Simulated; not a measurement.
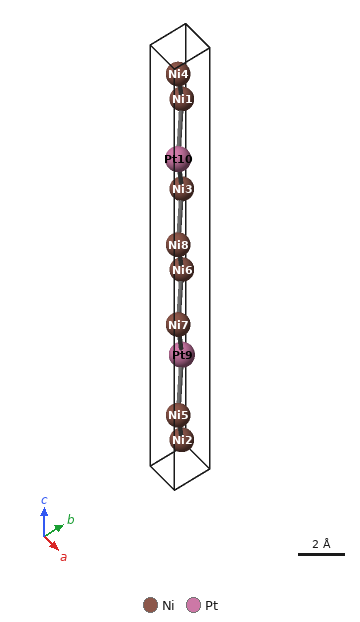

The input geometry (ball-and-stick view of the cell of the calculation, seen at an oblique angle; atoms are numbered from 1 in the order of the input).

## Run report: Ni4Pt, geometry relaxation (part 1 of 3)

System: Ni4Pt (10 atoms in the cell).
Method: DFT PBE, scalar-relativistic, plane waves, PAW, spin-polarised.

The structure was made by a generator, so it may or may not be a known phase. Figures and captions count atoms from 1; the log counts them from 0 in places.

Input file:
```yaml
crystal:
  lattice:
    - [2.6192873044, 0.0, 0.0]
    - [-1.3096436522, 2.2683693454, 0.0]
    - [0.0, 0.0, 20.5585216759]
  atoms:
    - { symbol: Ni, position: [0.3333333333, 0.6666666667, 0.857281431], spin: -0.76 }
    - { symbol: Ni, position: [0.3333333333, 0.6666666667, 0.047762744], spin: -0.76 }
    - { symbol: Ni, position: [0.3333333333, 0.6666666667, 0.6439710533], spin: -0.76 }
    - { symbol: Ni, position: [0.6666666667, 0.3333333333, 0.9522803888], spin: -0.76 }
    - { symbol: Ni, position: [0.6666666667, 0.3333333333, 0.1420406512], spin: -0.76 }
    - { symbol: Ni, position: [0.3333333333, 0.6666666667, 0.4520051285], spin: 0.74 }
    - { symbol: Ni, position: [0.6666666667, 0.3333333333, 0.3574871176], spin: 0.74 }
    - { symbol: Ni, position: [0.6666666667, 0.3333333333, 0.5470022534], spin: 0.74 }
    - { symbol: Pt, position: [0.3333333333, 0.6666666667, 0.2497762754] }
    - { symbol: Pt, position: [0.6666666667, 0.3333333333, 0.7503929569], spin: -0.24 }
basis:
  ecutwfc: 420
kpoints:
  mp_grid: { grid: [18, 18, 2] }
hamiltonian:
  xc: pbe
scf:
  occupations: { method: gaussian, width: 0.1 }
output:
  forces: true
  stress: true
  eigenvalues: true
  populations: true
  write_density: true
  write_potential: true
  elf: true
  volumetric_format: npy
magnetization:
  spin_polarized: true
relax:
  adjacent_minimum: "off"
  f_tol: 0.01
  max_steps: 80
  cell: { stress_tol: 0.05 }
```

Launch command:
```bash
dft run input.yaml --threads 4 --pin off --max-ram 8192MiB --backend cpu --events-out ev --progress --plain --runs-dir out
```

The program's output:
```
Engine: dft, aarch64-unknown-linux-gnu
Pseudopotentials: kind: paw
Pseudopotential: Ni, paw, valence charge 18, recommended cutoff 420 eV (normal), Ni.paw
Pseudopotential: Pt, paw, valence charge 18, recommended cutoff 420 eV (normal), Pt.paw
Functional definition: PBE
  parameter kappa = 0.804
  parameter beta = 0.06672455060314922
  exchange = pbe_x(kappa = kappa, mu = beta*pi^2/3)
  correlation = pbe_c(beta = beta)
Crystal: 10 atoms, lattice volume = 122.149 Å³
Basis set: ecut = 420 eV, 2439 PW (Γ), exchange–correlation on 36×36×288 points (8 copies of the dense FFT grid, shifted against one another)
Bands: 112, of which v1, the nominal top of the filled ones, is band 90 counted from 1 (89 counted from 0)
Symmetry: 6 space group operations
Space group: P3m1 (ITA 156), of the structure as read, at distance tolerance 5.0e-5 Å
Magnetic group: BNS 156.49 (UNI 1279), of the structure as read, at distance tolerance 5.0e-5 Å
k-points: 74 of 648 (time reversal used)
Non-local potential: Ni, projectors of the file, l = 0: 3, l = 1: 2, l = 2: 3, l = 3: 1
Non-local potential: Pt, projectors of the file, l = 0: 3, l = 1: 2, l = 2: 2, l = 3: 1
PAW form: soft (Blöchl's): semilocal exchange-correlation on the pseudo side does not see the compensation charge
PAW one-centre angular grid: Ni, 590 points (default); XC on 64 Gauss nodes
PAW one-centre angular grid: Pt, 590 points (default); XC on 64 Gauss nodes
Initial density: superposition of atomic densities (chi_scale 0.1, normalization cell)
Starting moments: Σ|m| = 6.26 μB on 9 of 10 sites
Initial wavefunctions: pseudopotential atomic-orbital guess
Functional: x = pbe(κ = 0.804, μ = 0.2195149727645171), c = pbe(β = 0.06672455060314922)
SCF iter   1: F=—  HF=-71755.961206 eV  |F-HF|=—  |Δ(HF+E_count)|=         —  Δρ=5.78e-2 (↑5.78e-2 ↓5.76e-2)  dr2=1.07e2  dr2_m=1.02e-1  M=-1.710 μB ∫|m|=6.004 μB  β_m=0.30  ethr=3.10e-3  ⟨swp⟩=4.5  Hψ=49521  notcnv=0  defer=834
Mixer restart at iter 1: flushing history
preconditioner: auto → Kerker (q_TF=auto, 2.910 Å⁻¹)  [metal: Δε(μ)=0.002 eV  Ē_g=8.353 eV  σ=0.100 eV  W_gap=0.01  n_scr=48 (ndim 8)  ℏωp=33.6 eV  f_vac=0.000  D(μ)=23.38/eV (n_scr^D=452)]
spin=Collinear: Kerker preconditioning applied to the charge; magnetization (m = ρ↑ − ρ↓) channel mixes plain (no charge-response kernel on spin).
SCF iter   2: F=—  HF=-71758.191643 eV  |F-HF|=—  |Δ(HF+E_count)|=    2.23e0  Δρ=2.92e-2 (↑2.92e-2 ↓2.79e-2)  dr2=1.98e1  dr2_m=1.32e-1  M=-1.835 μB ∫|m|=6.328 μB  β_m=0.39  ethr=3.10e-3  ⟨swp⟩=2.0  Hψ=27518  notcnv=0  defer=1780
SCF iter   3: F=—  HF=-71761.440243 eV  |F-HF|=—  |Δ(HF+E_count)|=    3.25e0  Δρ=2.11e-2 (↑2.07e-2 ↓2.11e-2)  dr2=1.26e1  dr2_m=3.35e-2  M=-1.826 μB ∫|m|=6.271 μB  β_m=0.31  ethr=3.10e-3  ⟨swp⟩=2.0  Hψ=20708  notcnv=0  defer=1797
SCF iter   4: F=—  HF=-71763.206038 eV  |F-HF|=—  |Δ(HF+E_count)|=    1.77e0  Δρ=1.40e-2 (↑1.40e-2 ↓1.20e-2)  dr2=4.56e0  dr2_m=1.08e-2  M=-1.807 μB ∫|m|=6.233 μB  β_m=0.48  ethr=3.10e-3  ⟨swp⟩=2.5  Hψ=23510  notcnv=0  defer=1830
SCF iter   5: F=—  HF=-71763.009993 eV  |F-HF|=—  |Δ(HF+E_count)|=   1.96e-1  Δρ=1.15e-2 (↑1.15e-2 ↓9.33e-3)  dr2=1.32e0  dr2_m=1.35e-2  M=-1.692 μB ∫|m|=6.060 μB  β_m=0.48  ethr=2.54e-3  ⟨swp⟩=2.0  Hψ=20039  notcnv=0  defer=1858
SCF iter   6: F=—  HF=-71763.053959 eV  |F-HF|=—  |Δ(HF+E_count)|=   4.40e-2  Δρ=4.70e-3 (↑4.70e-3 ↓4.56e-3)  dr2=1.80e-1  dr2_m=6.58e-3  M=-1.681 μB ∫|m|=6.101 μB  β_m=0.54  ethr=7.34e-4  ⟨swp⟩=2.0  Hψ=26007  notcnv=0  defer=1875
SCF iter   7: F=—  HF=-71763.078031 eV  |F-HF|=—  |Δ(HF+E_count)|=         —  Δρ=1.06e-2 (↑1.06e-2 ↓8.87e-3)  dr2=2.81e-1  dr2_m=7.56e-2  M=-1.529 μB ∫|m|=6.223 μB  β_m=0.54  ethr=1.00e-4  ⟨swp⟩=2.0  Hψ=24316  notcnv=0  defer=1871
SCF iter   8: F=—  HF=-71763.072112 eV  |F-HF|=—  |Δ(HF+E_count)|=   5.92e-3  Δρ=5.66e-3 (↑5.66e-3 ↓4.06e-3)  dr2=8.85e-2  dr2_m=2.35e-2  M=-1.467 μB ∫|m|=6.183 μB  β_m=0.75  ethr=1.00e-4  ⟨swp⟩=2.0  Hψ=19761  notcnv=0  defer=1868
SCF iter   9: F=—  HF=-71763.077121 eV  |F-HF|=—  |Δ(HF+E_count)|=   5.01e-3  Δρ=7.44e-3 (↑7.44e-3 ↓4.14e-3)  dr2=1.05e-1  dr2_m=2.12e-2  M=-1.324 μB ∫|m|=6.120 μB  β_m=0.80  ethr=4.91e-5  ⟨swp⟩=2.1  Hψ=22835  notcnv=0  defer=1872
SCF iter  10: F=—  HF=-71763.087266 eV  |F-HF|=—  |Δ(HF+E_count)|=   1.01e-2  Δρ=1.22e-2 (↑1.22e-2 ↓7.04e-3)  dr2=3.61e-1  dr2_m=3.82e-2  M=-1.410 μB ∫|m|=6.100 μB  β_m=0.58  ethr=4.91e-5  ⟨swp⟩=2.0  Hψ=30543  notcnv=0  defer=1873  recentre
SCF iter  11: F=—  HF=-71763.070107 eV  |F-HF|=—  |Δ(HF+E_count)|=   1.72e-2  Δρ=2.66e-3 (↑2.66e-3 ↓1.83e-3)  dr2=1.55e-2  dr2_m=3.35e-3  M=-1.339 μB ∫|m|=6.149 μB  β_m=0.58  ethr=4.91e-5  ⟨swp⟩=2.0  Hψ=32559  notcnv=0  defer=1866
SCF iter  12: F=—  HF=-71763.068836 eV  |F-HF|=—  |Δ(HF+E_count)|=   1.27e-3  Δρ=8.88e-4 (↑8.88e-4 ↓6.27e-4)  dr2=2.75e-3  dr2_m=2.82e-4  M=-1.340 μB ∫|m|=6.127 μB  β_m=0.66  ethr=8.59e-6  ⟨swp⟩=1.9  Hψ=21031  notcnv=0  defer=1864
SCF iter  13: F=—  HF=-71763.068941 eV  |F-HF|=—  |Δ(HF+E_count)|=   1.05e-4  Δρ=5.03e-4 (↑4.13e-4 ↓5.03e-4)  dr2=9.78e-4  dr2_m=6.98e-5  M=-1.336 μB ∫|m|=6.129 μB  β_m=0.58  ethr=1.53e-6  ⟨swp⟩=2.1  Hψ=21101  notcnv=0  defer=1864
SCF iter  14: F=—  HF=-71763.068899 eV  |F-HF|=—  |Δ(HF+E_count)|=   4.19e-5  Δρ=4.23e-4 (↑2.46e-4 ↓4.23e-4)  dr2=4.00e-4  dr2_m=6.62e-5  M=-1.344 μB ∫|m|=6.129 μB  β_m=0.50  ethr=5.44e-7  ⟨swp⟩=2.0  Hψ=21639  notcnv=0  defer=1864
SCF iter  15: F=—  HF=-71763.068883 eV  |F-HF|=—  |Δ(HF+E_count)|=   1.57e-5  Δρ=1.51e-4 (↑1.08e-4 ↓1.51e-4)  dr2=5.66e-5  dr2_m=1.18e-5  M=-1.342 μB ∫|m|=6.130 μB  β_m=0.72  ethr=2.22e-7  ⟨swp⟩=1.1  Hψ=16705  notcnv=0  defer=1864
SCF iter  16: F=—  HF=-71763.068886 eV  |F-HF|=—  |Δ(HF+E_count)|=   2.40e-6  Δρ=7.72e-5 (↑7.72e-5 ↓6.56e-5)  dr2=5.35e-5  dr2_m=2.49e-6  M=-1.341 μB ∫|m|=6.130 μB  β_m=0.83  ethr=3.15e-8  ⟨swp⟩=1.4  Hψ=16873  notcnv=0  defer=1864
SCF iter  17: F=—  HF=-71763.068888 eV  |F-HF|=—  |Δ(HF+E_count)|=   2.38e-6  Δρ=9.69e-5 (↑9.69e-5 ↓6.72e-5)  dr2=3.75e-5  dr2_m=1.86e-6  M=-1.339 μB ∫|m|=6.129 μB  β_m=0.63  ethr=2.97e-8  ⟨swp⟩=1.2  Hψ=16731  notcnv=0  defer=1864
SCF iter  18: F=—  HF=-71763.068886 eV  |F-HF|=—  |Δ(HF+E_count)|=   2.03e-6  Δρ=4.07e-5 (↑4.07e-5 ↓3.82e-5)  dr2=2.87e-6  dr2_m=1.22e-6  M=-1.339 μB ∫|m|=6.128 μB  β_m=0.56  ethr=2.08e-8  ⟨swp⟩=1.7  Hψ=19323  notcnv=0  defer=1864
SCF iter  19: F=—  HF=-71763.068886 eV  |F-HF|=—  |Δ(HF+E_count)|=   2.65e-8  Δρ=3.78e-5 (↑2.02e-5 ↓3.78e-5)  dr2=3.16e-6  dr2_m=3.46e-7  M=-1.338 μB ∫|m|=6.129 μB  β_m=0.47  ethr=1.60e-9  ⟨swp⟩=2.0  Hψ=28990  notcnv=0  defer=1864
SCF iter  20: F=—  HF=-71763.068886 eV  |F-HF|=—  |Δ(HF+E_count)|=   2.50e-7  Δρ=2.44e-5 (↑2.14e-5 ↓2.44e-5)  dr2=1.39e-6  dr2_m=3.41e-7  M=-1.338 μB ∫|m|=6.128 μB  β_m=0.50  ethr=1.60e-9  ⟨swp⟩=2.1  Hψ=21385  notcnv=0  defer=1864
SCF iter  21: F=—  HF=-71763.068886 eV  |F-HF|=—  |Δ(HF+E_count)|=   1.33e-8  Δρ=1.13e-5 (↑1.13e-5 ↓1.03e-5)  dr2=4.44e-7  dr2_m=8.23e-8  M=-1.338 μB ∫|m|=6.128 μB  β_m=0.57  ethr=7.70e-10  ⟨swp⟩=1.6  Hψ=17308  notcnv=0  defer=1864
SCF iter  22: F=—  HF=-71763.068886 eV  |F-HF|=—  |Δ(HF+E_count)|=   2.39e-8  Δρ=8.26e-6 (↑7.00e-6 ↓8.26e-6)  dr2=3.51e-7  dr2_m=1.98e-8  M=-1.337 μB ∫|m|=6.128 μB  β_m=0.54  ethr=2.47e-10  ⟨swp⟩=2.1  Hψ=20480  notcnv=0  defer=1864
SCF iter  23: F=—  HF=-71763.068886 eV  |F-HF|=—  |Δ(HF+E_count)|=   9.24e-9  Δρ=5.13e-6 (↑4.45e-6 ↓5.13e-6)  dr2=1.12e-7  dr2_m=1.18e-8  M=-1.337 μB ∫|m|=6.128 μB  β_m=0.62  ethr=1.95e-10  ⟨swp⟩=2.0  Hψ=20158  notcnv=0  defer=1864
SCF iter  24: F=—  HF=-71763.068886 eV  |F-HF|=—  |Δ(HF+E_count)|=   4.57e-9  Δρ=4.20e-6 (↑4.17e-6 ↓4.20e-6)  dr2=1.11e-7  dr2_m=1.03e-8  M=-1.337 μB ∫|m|=6.128 μB  β_m=0.81  ethr=6.21e-11  ⟨swp⟩=2.1  Hψ=22173  notcnv=0  defer=1864
SCF iter  25: F=—  HF=-71763.068886 eV  |F-HF|=—  |Δ(HF+E_count)|=   6.18e-9  Δρ=5.33e-6 (↑5.33e-6 ↓5.18e-6)  dr2=6.67e-8  dr2_m=1.22e-8  M=-1.337 μB ∫|m|=6.128 μB  β_m=0.62  ethr=6.16e-11  ⟨swp⟩=1.8  Hψ=18873  notcnv=0  defer=1864
SCF iter  26: F=—  HF=-71763.068886 eV  |F-HF|=—  |Δ(HF+E_count)|=   2.85e-9  Δρ=1.55e-6 (↑1.55e-6 ↓1.37e-6)  dr2=1.93e-8  dr2_m=1.02e-9  M=-1.337 μB ∫|m|=6.128 μB  β_m=0.58  ethr=3.71e-11  ⟨swp⟩=2.0  Hψ=21994  notcnv=0  defer=1864
SCF iter  27: F=—  HF=-71763.068886 eV  |F-HF|=—  |Δ(HF+E_count)|=  4.37e-10  Δρ=3.03e-6 (↑2.94e-6 ↓3.03e-6)  dr2=1.23e-7  dr2_m=3.82e-9  M=-1.337 μB ∫|m|=6.128 μB  β_m=0.59  ethr=1.07e-11  ⟨swp⟩=1.0  Hψ=16576  notcnv=0  defer=1864
SCF iter  28: F=-71763.068886 eV  HF=-71763.068886 eV  |F-HF|=4.57e-8  |Δ(HF+E_count)|=  2.91e-11  Δρ=3.53e-6 (↑3.53e-6 ↓1.28e-6)  dr2=4.69e-8  dr2_m=2.87e-9  M=-1.337 μB ∫|m|=6.128 μB  ethr=1.07e-11  ⟨swp⟩=12.0  Hψ=110446  notcnv=0
SCF 1 converged in 28 iterations: F = -71763.068886 eV  dr2 = 4.69e-8
  greatest PAW one-centre occupation: 1.001 electrons in one spin orbital (limit 2), on the Ni atom at site 0 (counted from 0), in its partial waves of l = 1
relax step   1: F+E_penalty+E_count = -71763.06888582 eV  Δ(F+E_penalty+E_count) = +0.000e0 eV  max|allowed force component| = 1.460e-1 eV/Å  Δτ_max = 0.0000 Å  P = -0.055 GPa  Ω = 122.149 Å³  (28 SCF iters, dr2 threshold 1.00e-7 eV, accepted)
Crystal: 10 atoms, lattice volume = 122.234 Å³
Basis set: ecut = 420 eV, 2451 PW (Γ), exchange–correlation on 36×36×288 points (8 copies of the dense FFT grid, shifted against one another)
Initial density: handed on by an earlier stage of this run
Starting moments: Σ|m| = 6.26 μB on 9 of 10 sites; this step starts from the density that it was given
Initial wavefunctions: those handed on with the density
iter 1 solved again at ethr=1.04e-6 eV; its pass at ethr=3.10e-3 eV (dr2=1.88e-3 eV) is discarded
SCF iter   1: F=—  HF=-71763.073263 eV  |F-HF|=—  |Δ(HF+E_count)|=         —  Δρ=1.21e-3 (↑1.21e-3 ↓1.02e-3)  dr2=1.79e-3  dr2_m=8.35e-4  M=-1.316 μB ∫|m|=6.118 μB  β_m=0.65  ethr=1.04e-6  ⟨swp⟩=2.1  Hψ=67681  notcnv=0
preconditioner: auto → Kerker (q_TF=auto, 2.076 Å⁻¹)  [metal: Δε(μ)=0.001 eV  Ē_g=8.940 eV  σ=0.100 eV  W_gap=0.01  n_scr=12 (ndim 8)  ℏωp=33.6 eV  f_vac=0.000  D(μ)=25.13/eV (n_scr^D=502)]
spin=Collinear: Kerker preconditioning applied to the charge; magnetization (m = ρ↑ − ρ↓) channel mixes plain (no charge-response kernel on spin).
SCF iter   2: F=—  HF=-71763.073176 eV  |F-HF|=—  |Δ(HF+E_count)|=   8.68e-5  Δρ=7.12e-4 (↑7.12e-4 ↓6.61e-4)  dr2=4.75e-3  dr2_m=2.61e-4  M=-1.310 μB ∫|m|=6.106 μB  β_m=0.53  ethr=9.94e-7  ⟨swp⟩=2.0  Hψ=23938  notcnv=0
SCF iter   3: F=—  HF=-71763.073090 eV  |F-HF|=—  |Δ(HF+E_count)|=   8.59e-5  Δρ=4.53e-4 (↑4.53e-4 ↓4.26e-4)  dr2=5.02e-4  dr2_m=1.46e-4  M=-1.309 μB ∫|m|=6.111 μB  β_m=0.61  ethr=9.94e-7  ⟨swp⟩=2.0  Hψ=22922  notcnv=0
SCF iter   4: F=—  HF=-71763.073094 eV  |F-HF|=—  |Δ(HF+E_count)|=   3.78e-6  Δρ=4.24e-4 (↑4.24e-4 ↓3.82e-4)  dr2=5.96e-5  dr2_m=1.69e-4  M=-1.300 μB ∫|m|=6.103 μB  β_m=0.80  ethr=2.79e-7  ⟨swp⟩=1.1  Hψ=16599  notcnv=0
SCF iter   5: F=—  HF=-71763.073108 eV  |F-HF|=—  |Δ(HF+E_count)|=   1.39e-5  Δρ=2.72e-4 (↑2.24e-4 ↓2.72e-4)  dr2=8.37e-5  dr2_m=4.32e-5  M=-1.294 μB ∫|m|=6.098 μB  β_m=0.90  ethr=3.31e-8  ⟨swp⟩=2.0  Hψ=29826  notcnv=0
SCF iter   6: F=—  HF=-71763.073118 eV  |F-HF|=—  |Δ(HF+E_count)|=   9.96e-6  Δρ=2.77e-4 (↑2.77e-4 ↓2.42e-4)  dr2=1.46e-4  dr2_m=2.49e-5  M=-1.284 μB ∫|m|=6.091 μB  β_m=0.90  ethr=3.31e-8  ⟨swp⟩=2.0  Hψ=30212  notcnv=0
SCF iter   7: F=—  HF=-71763.073091 eV  |F-HF|=—  |Δ(HF+E_count)|=   2.74e-5  Δρ=1.60e-4 (↑1.60e-4 ↓1.37e-4)  dr2=3.39e-5  dr2_m=2.02e-5  M=-1.284 μB ∫|m|=6.092 μB  β_m=0.95  ethr=3.31e-8  ⟨swp⟩=2.0  Hψ=27371  notcnv=0
SCF iter   8: F=—  HF=-71763.073093 eV  |F-HF|=—  |Δ(HF+E_count)|=   1.89e-6  Δρ=1.34e-4 (↑1.14e-4 ↓1.34e-4)  dr2=2.92e-5  dr2_m=1.34e-5  M=-1.279 μB ∫|m|=6.089 μB  β_m=0.93  ethr=1.89e-8  ⟨swp⟩=1.5  Hψ=21555  notcnv=0
SCF iter   9: F=—  HF=-71763.073093 eV  |F-HF|=—  |Δ(HF+E_count)|=   4.18e-7  Δρ=1.40e-4 (↑1.40e-4 ↓8.94e-5)  dr2=1.67e-5  dr2_m=1.28e-5  M=-1.275 μB ∫|m|=6.086 μB  β_m=0.14  ethr=1.62e-8  ⟨swp⟩=2.0  Hψ=23467  notcnv=0
SCF iter  10: F=—  HF=-71763.073090 eV  |F-HF|=—  |Δ(HF+E_count)|=   2.48e-6  Δρ=7.22e-5 (↑7.22e-5 ↓6.99e-5)  dr2=3.76e-6  dr2_m=5.20e-6  M=-1.273 μB ∫|m|=6.085 μB  β_m=0.60  ethr=9.27e-9  ⟨swp⟩=2.0  Hψ=24076  notcnv=0
SCF iter  11: F=—  HF=-71763.073091 eV  |F-HF|=—  |Δ(HF+E_count)|=   7.23e-7  Δρ=4.00e-5 (↑3.77e-5 ↓4.00e-5)  dr2=4.16e-6  dr2_m=1.14e-6  M=-1.266 μB ∫|m|=6.080 μB  β_m=0.88  ethr=2.09e-9  ⟨swp⟩=2.0  Hψ=28215  notcnv=0
SCF iter  12: F=—  HF=-71763.073091 eV  |F-HF|=—  |Δ(HF+E_count)|=   3.53e-8  Δρ=2.16e-5 (↑2.16e-5 ↓1.95e-5)  dr2=1.77e-6  dr2_m=4.37e-8  M=-1.261 μB ∫|m|=6.077 μB  β_m=0.75  ethr=2.09e-9  ⟨swp⟩=2.0  Hψ=27253  notcnv=0
SCF iter  13: F=—  HF=-71763.073091 eV  |F-HF|=—  |Δ(HF+E_count)|=   2.27e-7  Δρ=1.03e-5 (↑1.03e-5 ↓7.73e-6)  dr2=2.27e-7  dr2_m=2.66e-8  M=-1.261 μB ∫|m|=6.077 μB  β_m=0.76  ethr=9.82e-10  ⟨swp⟩=2.0  Hψ=26961  notcnv=0
SCF iter  14: F=—  HF=-71763.073091 eV  |F-HF|=—  |Δ(HF+E_count)|=   2.17e-8  Δρ=4.35e-6 (↑4.06e-6 ↓4.35e-6)  dr2=9.57e-8  dr2_m=9.55e-9  M=-1.261 μB ∫|m|=6.077 μB  β_m=0.88  ethr=1.26e-10  ⟨swp⟩=2.0  Hψ=27851  notcnv=0
SCF iter  15: F=—  HF=-71763.073091 eV  |F-HF|=—  |Δ(HF+E_count)|=   2.42e-8  Δρ=4.91e-6 (↑4.91e-6 ↓3.85e-6)  dr2=6.75e-8  dr2_m=4.42e-9  M=-1.261 μB ∫|m|=6.076 μB  β_m=0.77  ethr=5.32e-11  ⟨swp⟩=2.0  Hψ=22838  notcnv=0
SCF iter  16: F=—  HF=-71763.073091 eV  |F-HF|=—  |Δ(HF+E_count)|=   7.25e-9  Δρ=2.78e-6 (↑1.48e-6 ↓2.78e-6)  dr2=1.47e-8  dr2_m=2.09e-9  M=-1.261 μB ∫|m|=6.076 μB  β_m=0.80  ethr=3.75e-11  ⟨swp⟩=2.0  Hψ=26505  notcnv=0
SCF iter  17: F=—  HF=-71763.073091 eV  |F-HF|=—  |Δ(HF+E_count)|=   1.46e-8  Δρ=1.81e-5 (↑8.35e-6 ↓1.81e-5)  dr2=2.40e-6  dr2_m=8.85e-8  M=-1.261 μB ∫|m|=6.076 μB  β_m=0.89  ethr=8.17e-12  ⟨swp⟩=2.0  Hψ=23989  notcnv=0
SCF iter  18: F=—  HF=-71763.073091 eV  |F-HF|=—  |Δ(HF+E_count)|=   3.71e-9  Δρ=1.48e-5 (↑7.83e-6 ↓1.48e-5)  dr2=1.47e-6  dr2_m=6.29e-8  M=-1.261 μB ∫|m|=6.076 μB  β_m=0.92  ethr=8.17e-12  ⟨swp⟩=1.0  Hψ=16576  notcnv=0
SCF iter  19: F=—  HF=-71763.073091 eV  |F-HF|=—  |Δ(HF+E_count)|=   5.02e-9  Δρ=1.56e-5 (↑1.56e-5 ↓1.46e-5)  dr2=3.02e-6  dr2_m=9.64e-8  M=-1.261 μB ∫|m|=6.076 μB  β_m=0.67  ethr=8.17e-12  ⟨swp⟩=6.3  Hψ=86383  notcnv=0  recentre
SCF iter  20: F=—  HF=-71763.073091 eV  |F-HF|=—  |Δ(HF+E_count)|=   5.89e-9  Δρ=1.22e-5 (↑1.22e-5 ↓8.52e-6)  dr2=1.93e-6  dr2_m=4.82e-8  M=-1.261 μB ∫|m|=6.076 μB  β_m=0.47  ethr=8.17e-12  ⟨swp⟩=1.0  Hψ=16578  notcnv=0
SCF iter  21: F=-71763.073090 eV  HF=-71763.073091 eV  |F-HF|=8.12e-7  |Δ(HF+E_count)|=   4.69e-9  Δρ=8.53e-6 (↑8.53e-6 ↓5.66e-6)  dr2=8.23e-7  dr2_m=2.35e-8  M=-1.261 μB ∫|m|=6.076 μB  ethr=8.17e-12  ⟨swp⟩=4.4  Hψ=76884  notcnv=0
SCF 2 converged in 21 iterations: F = -71763.073090 eV  dr2 = 8.23e-7
[... from here on the iterations of each SCF are left out, up to the last one ...]
relax step   2: F+E_penalty+E_count = -71763.07309018 eV  Δ(F+E_penalty+E_count) = -4.204e-3 eV  max|allowed force component| = 6.907e-2 eV/Å  Δτ_max = 0.0094 Å  P = -0.220 GPa  Ω = 122.234 Å³  energy of the carried Pulay correction = -3.437e-5 eV  (21 SCF iters, dr2 threshold 1.00e-6 eV, accepted)
[... from here on the SCF iterations and repeated set-up lines of each step are left out, up to the last step ...]
SCF 3 converged in 24 iterations: F = -71763.123238 eV  dr2 = 2.41e-7
```

Time and hardware: the PBE cell relaxation behind this (10 atoms in its input) took 29 min on 4 threads of Arm Neoverse V2, with a peak memory of 1.7 GiB. The host was shared, and the program was a development build.
